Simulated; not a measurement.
# W: single-point calculation

W (6 atoms in the cell), computed with DFT PBE, scalar-relativistic, plane waves, PAW, no spin polarisation.

The structure derives from an entry of the Crystallography Open Database. It belongs to a series of runs on one base structure; here: band edges of the strained film's bulk.

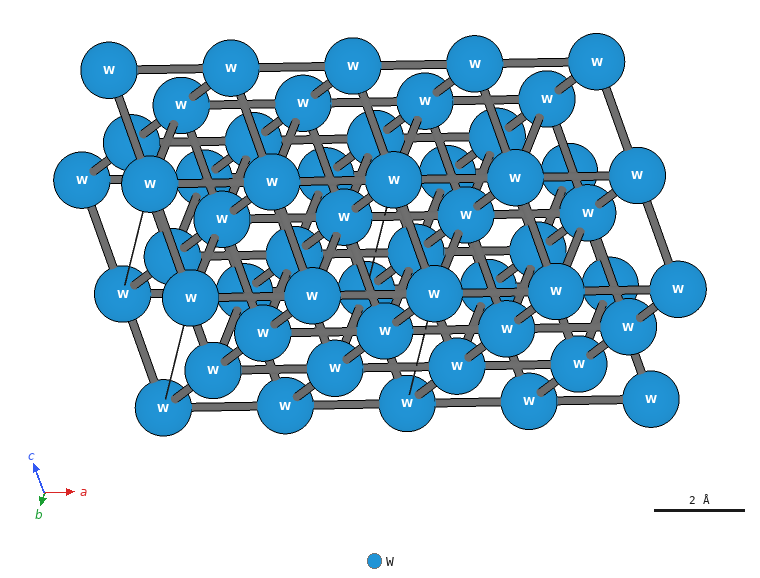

**Figure 1.** The structure (ball-and-stick view of the cell of the calculation, repeated 2 × 1 × 2, seen at an oblique angle). An atom can appear more than once, as a periodic image.

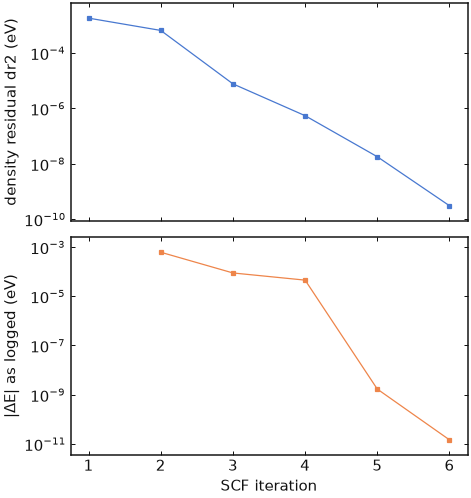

**Figure 2.** Convergence of the self-consistent field: density residual dr2 and size of the energy change against the SCF iteration. The residual falls at every step.

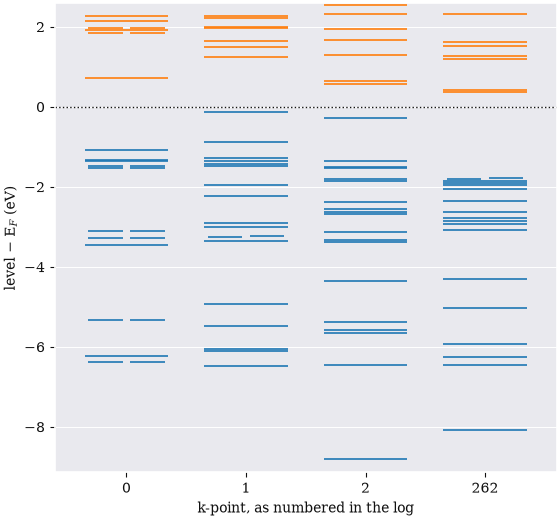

**Figure 3.** Kohn–Sham levels near the Fermi level (dotted) at the few k-points that the log prints; levels within 0.02 eV of each other stand side by side. The system is metallic on the full mesh.

The input that produced these results follows, with the program's output.

## Input
```yaml
crystal:
  lattice:
    - [5.4697609947, -1.7754e-06, -0.0039013036]
    - [-2.5107e-06, 7.7354089455, -0.0070403074]
    - [-0.913247646, -1.2913032975, 2.2687765229]
  atoms:
    - { symbol: W, position: [0.0, 0.0, 0.0] }
    - { symbol: W, position: [0.5, 0.0, 0.0] }
    - { symbol: W, position: [0.3333333333, 0.3333333333, 0.0] }
    - { symbol: W, position: [0.1666666667, 0.6666666667, 0.0] }
    - { symbol: W, position: [0.8333333333, 0.3333333333, 0.0] }
    - { symbol: W, position: [0.6666666667, 0.6666666667, 0.0] }
basis:
  ecutwfc: 420
kpoints:
  mp_grid: { grid: [7, 5, 15] }
hamiltonian:
  xc: pbe
scf:
  occupations: { method: gaussian, width: 0.1 }
output:
  forces: true
  stress: true
  eigenvalues: true
```

Launch command:
```bash
dft run input.yaml --threads 4 --pin off --max-ram 10240MiB --backend cpu --events-out ev --progress --plain --runs-dir out
```

## What the program printed
```
Engine: dft, x86_64-unknown-linux-gnu
Pseudopotentials: kind: paw
Pseudopotential: W, paw, valence charge 14, recommended cutoff 420 eV (normal), W.paw
Functional definition: PBE
  parameter kappa = 0.804
  parameter beta = 0.06672455060314922
  exchange = pbe_x(kappa = kappa, mu = beta*pi^2/3)
  correlation = pbe_c(beta = beta)
Crystal: 6 atoms, lattice volume = 95.917 Å³
Basis set: ecut = 420 eV, 1875 PW (Γ), exchange–correlation on 80×108×40 points (8 copies of the dense FFT grid, shifted against one another)
Bands: 51, of which v1, the nominal top of the filled ones, is band 42 counted from 1 (41 counted from 0)
Symmetry: 12 space group operations
Space group: P-1 (ITA 2), of the structure as read, at distance tolerance 4.6e-5 Å
k-points: 263 of 525
Non-local potential: W, projectors of the file, l = 0: 3, l = 1: 2, l = 2: 2, l = 3: 1
PAW form: soft (Blöchl's): semilocal exchange-correlation on the pseudo side does not see the compensation charge
PAW one-centre angular grid: W, 590 points (default); XC on 64 Gauss nodes
Initial density: superposition of atomic densities (neutral atoms: chi_scale 0, normalization atom), corrected by the library's trained network
Initial wavefunctions: pseudopotential atomic-orbital guess
Functional: x = pbe(κ = 0.804, μ = 0.2195149727645171), c = pbe(β = 0.06672455060314922)
SCF iter   1: F=—  HF=-62308.923363 eV  |F-HF|=—  |Δ(HF+E_count)|=         —  Δρ=1.99e-3  dr2=1.81e-3  ethr=1.77e-3  ⟨swp⟩=4.4  Hψ=48852  notcnv=0
preconditioner: auto → Kerker (q_TF=auto, 2.669 Å⁻¹)  [metal: Δε(μ)=0.006 eV  Ē_g=5.246 eV  σ=0.100 eV  W_gap=0.03  n_scr=28 (ndim 8)  ℏωp=22.7 eV  f_vac=0.000  D(μ)=2.56/eV (n_scr^D=12)]
SCF iter   2: F=—  HF=-62308.922749 eV  |F-HF|=—  |Δ(HF+E_count)|=   6.14e-4  Δρ=1.16e-3  dr2=6.51e-4  ethr=2.16e-6  ⟨swp⟩=2.0  Hψ=26287  notcnv=0  defer=1
SCF iter   3: F=—  HF=-62308.922837 eV  |F-HF|=—  |Δ(HF+E_count)|=   8.84e-5  Δρ=1.34e-4  dr2=7.65e-6  ethr=7.75e-7  ⟨swp⟩=2.1  Hψ=21414  notcnv=0  defer=1
SCF iter   4: F=—  HF=-62308.922792 eV  |F-HF|=—  |Δ(HF+E_count)|=   4.52e-5  Δρ=3.01e-5  dr2=5.43e-7  ethr=9.11e-9  ⟨swp⟩=2.0  Hψ=22516  notcnv=0  defer=1
iter 5 did not close the SCF: its close was put off for the readings that it lacked (scf_convergence_deferred on its scf_iter line)
SCF iter   5: F=-62308.922792 eV  HF=-62308.922792 eV  |F-HF|=1.58e-9  |Δ(HF+E_count)|=   1.69e-9  Δρ=5.58e-6  dr2=1.79e-8  ethr=6.46e-10  ⟨swp⟩=2.0  Hψ=17136  notcnv=0  defer=1
SCF iter   6: F=-62308.922792 eV  HF=-62308.922792 eV  |F-HF|=5.82e-11  |Δ(HF+E_count)|=  1.46e-11  Δρ=8.39e-7  dr2=3.04e-10  ethr=2.14e-11  ⟨swp⟩=6.4  Hψ=45425  notcnv=0
SCF 1 converged in 6 iterations: F = -62308.922792 eV  dr2 = 3.04e-10
  greatest PAW one-centre occupation: 1.000 electrons in one spin orbital (limit 2), on the W atom at site 5 (counted from 0), in its partial waves of l = 0
SCF converged after 6 iterations
Free energy (F): -62308.922792 eV
Harris-Foulkes:  -62308.922792 eV  (|F-HF|=5.82e-11)
Internal energy: -62308.909859 eV  (E = F + TS)
E sigma→0 (E₀):  -62308.916325 eV
Entropy (-TS):   -0.012934 eV (-2.156 meV/atom)
Fermi energy:    22.434938 eV
--- Per-component energies (eV) ---
  E_band       = -505.847630
  E_kinetic    = 2699.793406
  E_local      = -3626.793575  (includes V_loc(G=0)·N_el)
  E_nonlocal   = 1.827135
  E_hartree    = 1300.957282
  E_xc         = -1601.966130
  E_vxc        = -1433.163539  (∫ρ·V_xc dr)
  E_paw        = -51374.559440  (= ΣΔE_a)
  E_vpaw       = -749.424681  (= ΣTr[D̂ρ^β])
  E_aug_tail   = -0.000354  (compensation charges beyond the density's cutoff)
  E_ewald      = -9708.168182
  E_smearing   = -0.012934  (= −TS)
  E_closure    = 0.000000  (closes the sum)
  Σ components = -62308.922792   (vs F -62308.922792, Δ=0.00e0)
--- Forces (eV/Å), atoms counted from 1 ---
  atom   1  W      0.00000000     0.00000000    -0.00000000
  atom   2  W      0.00000000     0.00000000     0.00000000
  atom   3  W      0.00000000     0.00000000    -0.00000000
  atom   4  W      0.00000000     0.00000000     0.00000000
  atom   5  W      0.00000000     0.00000000    -0.00000000
  atom   6  W      0.00000000     0.00000000     0.00000000
  max |Σ_I F_I| component: 8.73e-26 eV/Å
--- Stress (GPa, compression-positive) ---
        3.947731       0.233855      -0.052709
        0.233855       4.626487      -0.042704
       -0.052709      -0.042704       0.003113
  P = ⅓ Tr σ = 2.8591 GPa (28.591 kbar)
--- Band table (eV; the first three rows and the last of 263) ---
  k-point 0: bands = ["-51.7111", "-51.6128", "-51.6128", "-51.5783", "-51.5783", "-51.5742", "-16.6016", "-16.4408", "-16.4408", "-16.2811", "-16.2811", "-15.8011", "-15.8011", "-15.7506", "-15.6385", "-15.6385", "-15.4411", "-15.4411", "-15.3447", "-15.3397", "-15.3327", "-15.3327", "-15.3214", "-15.3026", "12.8245", "16.0451", "16.0451", "16.1992", "17.1071", "17.1071", "18.9850", "19.1598", "19.1598", "19.3254", "19.3254", "20.9105", "20.9105", "20.9584", "20.9584", "21.0780", "21.1081", "21.3544", "23.1526", "24.2808", "24.2808", "24.3466", "24.4125", "24.4125", "24.5789", "24.7062", "25.0798"]
  k-point 1: bands = ["-51.7058", "-51.6225", "-51.6005", "-51.5854", "-51.5703", "-51.5693", "-16.5866", "-16.4892", "-16.3858", "-16.3700", "-16.1781", "-15.8236", "-15.7703", "-15.7506", "-15.6862", "-15.6041", "-15.4810", "-15.4572", "-15.4013", "-15.3782", "-15.3524", "-15.3500", "-15.3379", "-15.3035", "13.0325", "15.9597", "16.3201", "16.3785", "16.9666", "17.4964", "19.0704", "19.1793", "19.1920", "19.4264", "19.5346", "20.2033", "20.4868", "20.9588", "20.9960", "21.0675", "21.1650", "21.5533", "22.2973", "23.6875", "23.9319", "24.0823", "24.4053", "24.4402", "24.6601", "24.7119", "25.1147"]
  k-point 2: bands = ["-51.6910", "-51.6279", "-51.5895", "-51.5878", "-51.5601", "-51.5593", "-16.5438", "-16.5039", "-16.4144", "-16.3518", "-16.1060", "-15.8420", "-15.8258", "-15.7646", "-15.6650", "-15.5764", "-15.5645", "-15.5596", "-15.5187", "-15.4857", "-15.3963", "-15.3852", "-15.3839", "-15.3048", "13.6232", "15.9744", "16.7882", "16.8530", "17.0521", "18.0833", "19.0632", "19.1084", "19.3053", "19.7481", "19.8045", "19.8911", "20.0451", "20.5783", "20.6372", "20.9073", "20.9283", "21.0753", "22.1429", "22.9958", "23.0696", "23.7397", "24.0928", "24.3785", "24.7411", "24.9828", "25.1009"]
  k-point 262: bands = ["-51.6699", "-51.6214", "-51.6127", "-51.6103", "-51.5723", "-51.5679", "-16.3891", "-16.2645", "-16.2102", "-16.1812", "-16.1216", "-16.0937", "-15.8553", "-15.7318", "-15.6601", "-15.6412", "-15.6203", "-15.5596", "-15.4894", "-15.4725", "-15.4262", "-15.3624", "-15.3608", "-15.3461", "14.3592", "15.9753", "16.1814", "16.4949", "17.4007", "18.1315", "19.3440", "19.5154", "19.5834", "19.6609", "19.7923", "20.0912", "20.3828", "20.4724", "20.5237", "20.5745", "20.6413", "20.6561", "22.8123", "22.8562", "23.6364", "23.7065", "23.9590", "24.0568", "24.7600", "25.0449", "25.0669"]
```

## Results in brief

```json
{"quantity": "outcome", "value": "converged"}
{"quantity": "space group (tolerance 0.01 Å)", "value": "Fmmm (69)"}
{"quantity": "electrons treated", "value": "84"}
{"quantity": "free energy", "value": "−62308.9228 eV"}
{"quantity": "Fermi energy", "value": "22.435 eV"}
{"quantity": "gap on the k-point mesh", "value": "none (metallic)"}
{"quantity": "pressure", "value": "2.86 GPa"}
{"quantity": "largest force (length of the vector)", "value": "under 0.001 eV/Å"}
{"quantity": "hardware", "value": "4 threads of Intel Xeon @ 2.50GHz (Skylake/Cascade Lake), 189 GiB of memory available, shared host"}
{"quantity": "wall time", "value": "39 s (CPU time 1.7 min)"}
{"quantity": "peak memory", "value": "1.1 GiB"}
```

Spin–orbit coupling is left out, which matters for W.
